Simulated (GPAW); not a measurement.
## ZnCu: convergence and level of theory in optics

Settings are changed, step by step, from a base run on ZnCu.

Calculated with GPAW 26.7.0; DFT, PBE, plane-wave PAW (GPAW data sets), scalar-relativistic, RPA, optical limit.

**1. The structure**

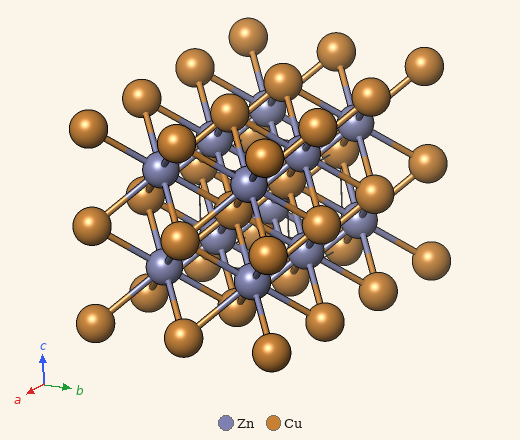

The cell as given, slightly off an axis (zinc blue, copper orange). 3×2×2 cells are drawn. Some periodic images of atoms are drawn too.

As a file:

```
Zn Cu
1.0
     2.94500    0.00000    0.00000
     0.00000    2.94500    0.00000
     0.00000    0.00000    2.94500
Zn Cu
1 1
Direct
  0.50000 0.50000 0.50000
  0.00000 0.00000 0.00000
```

**2. Ground state**

The self-consistent density comes first; it also tells whether there is a gap, which decides the occupations and the need for a Drude term.

This step: DFT, PBE, plane-wave PAW (GPAW data sets), scalar-relativistic, ground state (GPAW 26.7.0).

Input file gs.py:

```python
from ase import Atoms
from ase.dft.bandgap import bandgap
from gpaw import GPAW, PW, FermiDirac

atoms = Atoms(['Zn', 'Cu'],
              cell=[[2.945000000000, 0.000000000000, 0.000000000000],
                    [0.000000000000, 2.945000000000, 0.000000000000],
                    [0.000000000000, 0.000000000000, 2.945000000000]],
              scaled_positions=[[0.500000000000, 0.500000000000, 0.500000000000],
                                [0.000000000000, 0.000000000000, 0.000000000000]],
              pbc=[True, True, True])
atoms.calc = GPAW(mode=PW(450), xc='PBE', kpts={'size': (8, 8, 8), 'gamma': True},
                  occupations=FermiDirac(0.05), maxiter=150, txt='gs.txt')
print('energy (eV)', atoms.get_potential_energy())
print('Fermi level (eV)', atoms.calc.get_fermi_level())
print('valence electrons', atoms.calc.get_number_of_electrons())
print('gap (eV)', bandgap(atoms.calc, output=None)[0])
print('direct gap (eV)', bandgap(atoms.calc, direct=True, output=None)[0])
atoms.calc.write('gs.gpw')
```

The run is started by

```console
OMP_NUM_THREADS=1 python gs.py
```

Numbers of over 12 decimals in the logs are rounded to 6 here.

The program printed:

```text
__  _  _
 | _ |_)|_||  |
 |__||  | ||/\| - 26.7.0

Versions:
  Python: 3.12.14
  ASE:    3.29.0
  Numpy:  2.5.5
  Scipy:  1.18.1
  Libxc:  7.0.0

Input parameters:
  mode=PW(ecut=450.000000),
  kpts=MonkhorstPack(size=(8, 8, 8), gamma=True),
  maxiter=150,
  occupations=Occupations(name='fermi-dirac', width=0.05, fixmagmom=False),
  xc=XC(name='PBE')

Diagonalizing LCAO Hamiltonian
Converting LCAO to pw mode
[...]
| band index |      eig [eV] | occ [0-2] |
|          0 |        -2.472 |     2.000 |
|        ... |               |           |
|          3 |         0.761 |     2.000 |
|          4 |         0.761 |     2.000 |
[...]
|         16 |        20.150 |     0.000 |
|         17 |        32.464 |     0.000 |

No gap
No difference between direct/indirect transitions

--- standard output ---
energy (eV) -5.004418
Fermi level (eV) 7.640592
valence electrons 23.0
gap (eV) 0.0
direct gap (eV) 0.0
[key lines of the parts left out:]
Converged in 10 steps
Free energy:      -5.006793
dipole moment: (-6.411470, -6.411470, -6.411470)  # |e|*Ang
```

It took 7.1 s on 1 thread of Arm Neoverse V2, shared host; peak memory 0.13 GiB.

This step gave:

| Item | Value |
| --- | --- |
| energy | -5.004 eV |
| Fermi energy | 7.641 eV |
| electrons | 23 |

There are states at the Fermi level within the smearing, so the occupations stay smeared and the carriers get a Drude term.

**3. Bands for the response**

The response needs many more empty bands than the density does.

This step: DFT, PBE, plane-wave PAW (GPAW data sets), scalar-relativistic, bands at fixed density (GPAW 26.7.0).

Input file nscf.py:

```python
from ase.dft.bandgap import bandgap
from gpaw import GPAW, FermiDirac

calc = GPAW('gs.gpw').fixed_density(kpts={'size': (16, 16, 16), 'gamma': True}, nbands=33, convergence={'bands': 27},
                                    occupations=FermiDirac(0.05), txt='nscf.txt')
print('gap (eV)', bandgap(calc, output=None)[0])
print('direct gap (eV)', bandgap(calc, direct=True, output=None)[0])
print('top band over the Fermi level (eV)', min(calc.get_eigenvalues(kpt=k)[26] for k in range(len(calc.get_ibz_k_points()))) - calc.get_fermi_level())
calc.write('full.gpw', mode='all')
```

The run is started by

```console
OMP_NUM_THREADS=1 python nscf.py
```

The program printed:

```text
Diagonalizing LCAO Hamiltonian
Converting LCAO to pw mode
convergence criteria:
- Maximum integral of absolute [eigenst]ate change: 4e-08 eV^2 / valence electron
maximum number of iterations: 150

SCF iterations
|iter     |      energy | eigst |  dens |
|iter:   1||             | +2.69 |       |
|iter:   2||             | +1.06 |       |
|iter:   3||             | +0.01 |       |
[...]
|iter:  10||             | -6.55 |       |
|iter:  11||             | -7.15 |       |
|iter:  12||             | -7.75c|       |
SCF steps: 12
  __  _  _
 | _ |_)|_||  |
 |__||  | ||/\| - 26.7.0

Versions:
  Python: 3.12.14
  ASE:    3.29.0
  Numpy:  2.5.5
  Scipy:  1.18.1
  Libxc:  7.0.0

Input parameters:
  mode=PW(ecut=450.000000),
  convergence={'bands': 27},
  gpts=array([15, 15, 15]),
  kpts=MonkhorstPack(size=(16, 16, 16), gamma=True),
  maxiter=150,
  nbands=33,
  occupations=Occupations(name='fermi-dirac', width=0.05, fixmagmom=False),
  parallel={},
  xc=XC(name='PBE')

--- standard output ---
gap (eV) 0.0
direct gap (eV) 0.0
top band over the Fermi level (eV) 26.715997
```

Elapsed: 48 s, on 1 thread; peak memory 0.2 GiB.

**4. Dielectric function, RPA**

Local fields let the induced charge screen the field inside the cell, which as a rule lowers ε, most along directions where the density is uneven.

This step: DFT, PBE, plane-wave PAW (GPAW data sets), scalar-relativistic, RPA, optical limit (GPAW 26.7.0).

Input file df.py:

```python
from gpaw.response.df import DielectricFunction

df = DielectricFunction('full.gpw', frequencies={'type': 'nonlinear', 'domega0': 0.03, 'omega2': 8},
                        ecut=50,
                        eta=0.2,
                        nbands=27,
                        rate=0.1,
                        txt='df.txt')
for direction in ['x']:
    df.get_dielectric_function(xc='RPA', direction=direction, filename=f'df_{direction}.csv')
```

The run is started by

```console
OMP_NUM_THREADS=1 python df.py
```

The program printed:

```text
Using integrator: PointIntegrator
NonLinearFrequencyDescriptor(from 0.000 to 49.462 eV, 464 points)
Nonperiodic BCs:  [False False False]
Using integrator: PointIntegrator
NonLinearFrequencyDescriptor(from 0.000 to 49.462 eV, 464 points)
Nonperiodic BCs:  [False False False]
Using integrator: PointIntegrator

Calculating chi0 body with:
    Ground state adapter containing:
    Number of spins: 1
    Number of kpoints: 4096
    Number of irreducible kpoints: 165
    Number of completely occupied states: 10
    Number of partially occupied states: 12

[...]
Integral kind: spectral function wings

Calculating drude chi0 with:
    Number of frequency points:464
    Plasma frequency decay rate: 0.1 eV

    Ground state adapter containing:
    Number of spins: 1
    Number of kpoints: 4096
    Number of irreducible kpoints: 165
    Number of completely occupied states: 10
    Number of partially occupied states: 12

Symmetries of q_c:
    Direct symmetries (Uq -> q): 48
    Indirect symmetries (TUq -> q): 0
In total 48 allowed symmetries.

165 groups of equivalent kpoints. 95.9716796875% reduction.

Integral kind: intraband
Plasma frequency:
[[8.64+0.j 0.  +0.j 0.  +0.j]
 [0.  +0.j 8.64+0.j 0.  +0.j]
 [0.  +0.j 0.  +0.j 8.64+0.j]]
```

Run time: 8.7 s. Hardware: 1 thread; peak memory 0.25 GiB.

The Im ε, E ∥ x has structure finer than the step of the table below, so its rows give means over 2 eV, whole bins alone (the curve runs from 0.305 to 19.9 eV). Peaks (eV: height): 3.3: 12.3.

Sum at mesh points, not converged in k. The Im ε, E ∥ x by photon energy; means over each step:

```tsv
photon energy (eV)	Im ε, E ∥ x
2	6.61
4	8.40
6	3.77
8	2.35
10	1.49
12	1.03
14	0.769
16	0.666
18	0.607
```

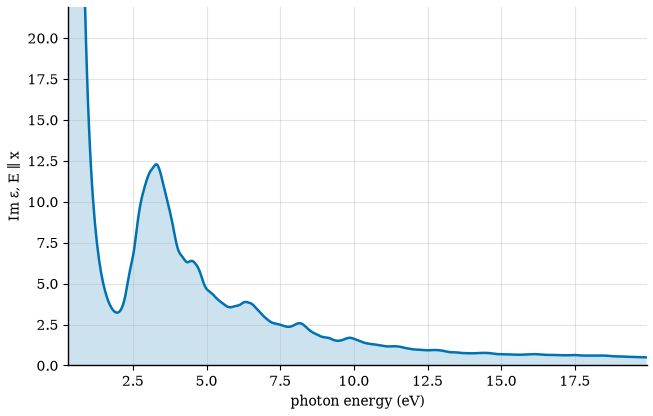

Im ε, E ∥ x, plotted against photon energy.

**5. ALDA kernel**

ALDA on top of RPA lets exchange and correlation respond too.

This step: DFT, PBE, plane-wave PAW (GPAW data sets), scalar-relativistic, linear-response TDDFT with the ALDA kernel, optical limit (GPAW 26.7.0).

Edit df.py of step 4 so:

```diff
@@ -9,2 +9,2 @@
 for direction in ['x']:
-    df.get_dielectric_function(xc='RPA', direction=direction, filename=f'df_{direction}.csv')
+    df.get_dielectric_function(xc='ALDA', direction=direction, filename=f'df_{direction}.csv')
```

The run is started by

```console
OMP_NUM_THREADS=1 python df.py
```

The program printed:

```text
Using integrator: PointIntegrator
NonLinearFrequencyDescriptor(from 0.000 to 49.462 eV, 464 points)
Nonperiodic BCs:  [False False False]
Using integrator: PointIntegrator
NonLinearFrequencyDescriptor(from 0.000 to 49.462 eV, 464 points)
Nonperiodic BCs:  [False False False]
Using integrator: PointIntegrator

Calculating chi0 body with:
    Ground state adapter containing:
    Number of spins: 1
    Number of kpoints: 4096
    Number of irreducible kpoints: 165
    Number of completely occupied states: 10
    Number of partially occupied states: 12

[...]
Integral kind: spectral function wings

Calculating drude chi0 with:
    Number of frequency points:464
    Plasma frequency decay rate: 0.1 eV

    Ground state adapter containing:
    Number of spins: 1
    Number of kpoints: 4096
    Number of irreducible kpoints: 165
    Number of completely occupied states: 10
    Number of partially occupied states: 12

Symmetries of q_c:
    Direct symmetries (Uq -> q): 48
    Indirect symmetries (TUq -> q): 0
In total 48 allowed symmetries.

165 groups of equivalent kpoints. 95.9716796875% reduction.

Integral kind: intraband
Plasma frequency:
[[8.64+0.j 0.  +0.j 0.  +0.j]
 [0.  +0.j 8.64+0.j 0.  +0.j]
 [0.  +0.j 0.  +0.j 8.64+0.j]]
```

Run time: 9.6 s. Hardware: 1 thread; peak memory 0.37 GiB.

The runs together. Im ε against photon energy; read off at these points:

```tsv
photon energy (eV)	base run	ALDA kernel
1.0	15.1	15.1
2.0	3.24	3.25
3.0	11.5	11.6
3.3	12.3	12.3
4.0	7.30	7.29
5.0	4.69	4.66
6.0	3.64	3.63
7.0	2.91	2.89
8.0	2.49	2.48
9.0	1.72	1.72
10.0	1.63	1.63
11.0	1.19	1.19
12.0	0.989	0.991
13.0	0.906	0.908
14.0	0.745	0.750
15.0	0.690	0.695
16.0	0.689	0.696
17.0	0.630	0.638
18.0	0.607	0.615
19.0	0.555	0.562
```

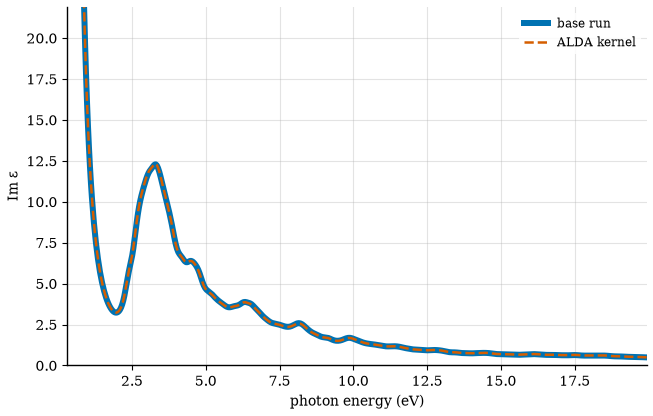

Im ε against photon energy.

**6. Fewer bands**

The geometry of step 4 again, with the band count changed.

How many empty bands does the window need?

This step: DFT, PBE, plane-wave PAW (GPAW data sets), scalar-relativistic, RPA, optical limit (GPAW 26.7.0).

Input file df.py:

```python
from gpaw.response.df import DielectricFunction

df = DielectricFunction('full.gpw', frequencies={'type': 'nonlinear', 'domega0': 0.03, 'omega2': 8},
                        ecut=50,
                        eta=0.2,
                        nbands=17,
                        rate=0.1,
                        txt='df.txt')
for direction in ['x']:
    df.get_dielectric_function(xc='RPA', direction=direction, filename=f'df_{direction}.csv')
```

The run is started by

```console
OMP_NUM_THREADS=1 python df.py
```

The program printed:

```text
Using integrator: PointIntegrator
NonLinearFrequencyDescriptor(from 0.000 to 28.364 eV, 384 points)
Nonperiodic BCs:  [False False False]
Using integrator: PointIntegrator
NonLinearFrequencyDescriptor(from 0.000 to 28.364 eV, 384 points)
Nonperiodic BCs:  [False False False]
Using integrator: PointIntegrator

Calculating chi0 body with:
    Ground state adapter containing:
    Number of spins: 1
    Number of kpoints: 4096
    Number of irreducible kpoints: 165
    Number of completely occupied states: 10
    Number of partially occupied states: 12

[...]
Integral kind: spectral function wings

Calculating drude chi0 with:
    Number of frequency points:384
    Plasma frequency decay rate: 0.1 eV

    Ground state adapter containing:
    Number of spins: 1
    Number of kpoints: 4096
    Number of irreducible kpoints: 165
    Number of completely occupied states: 10
    Number of partially occupied states: 12

Symmetries of q_c:
    Direct symmetries (Uq -> q): 48
    Indirect symmetries (TUq -> q): 0
In total 48 allowed symmetries.

165 groups of equivalent kpoints. 95.9716796875% reduction.

Integral kind: intraband
Plasma frequency:
[[8.64+0.j 0.  +0.j 0.  +0.j]
 [0.  +0.j 8.64+0.j 0.  +0.j]
 [0.  +0.j 0.  +0.j 8.64+0.j]]
```

The job ended after 6.4 s (1 thread; peak memory 0.24 GiB).

The runs together. The Im ε by photon energy; read off at these points:

```tsv
photon energy (eV)	base run	fewer bands
1.0	15.1	15.1
2.0	3.24	3.24
3.0	11.5	11.4
3.3	12.3	12.2
4.0	7.30	7.28
5.0	4.69	4.66
6.0	3.64	3.62
7.0	2.91	2.90
8.0	2.49	2.48
9.0	1.72	1.72
10.0	1.63	1.63
11.0	1.19	1.18
12.0	0.989	0.979
13.0	0.906	0.890
14.0	0.745	-
15.0	0.690	-
16.0	0.689	-
17.0	0.630	-
18.0	0.607	-
19.0	0.555	-
```

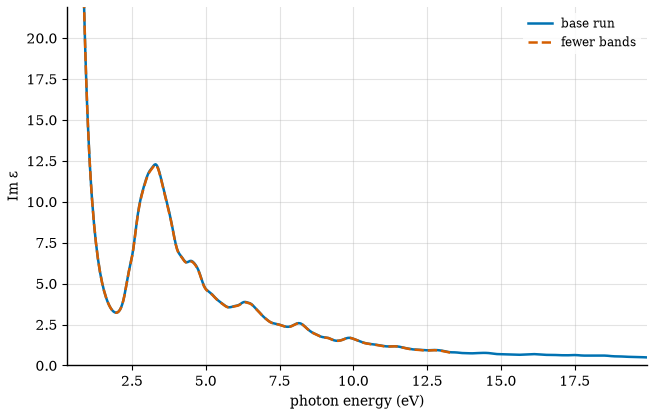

Im ε against photon energy.

**7. What came out**

**Reading.** The carriers' damping of 0.1 eV is typed, not computed; it shapes the response at the lowest energies. In this version of GPAW the matrix elements of the optical limit are incomplete, which can lower ε − 1 by up to a tenth where first-row anions or d states rule, and shift it by more in d metals. GPAW's carrier term has the form −ωp²/(ω + i·rate)², which damps like twice the rate and fails at low energy, so the curves leave the lowest energies out. In the base run the sum runs over mesh points 0.13 Å⁻¹ apart with no interpolation, so peaks are partly noise of the mesh, and the Drude plasma energy, a sum over the Fermi surface, isn't converged.

[Machine, clock and banner lines and Python warnings are left out of the logs.]

[Logs are printed without paths, hosts, clocks, repeated set-up lines and the standing remarks that a program may print on its own settings, such as how far it seeks lower states.]

[Hosts, paths, dates, database ids (printed as entryN), source tags and the programs' standing remarks are cut or masked in the printed files.]
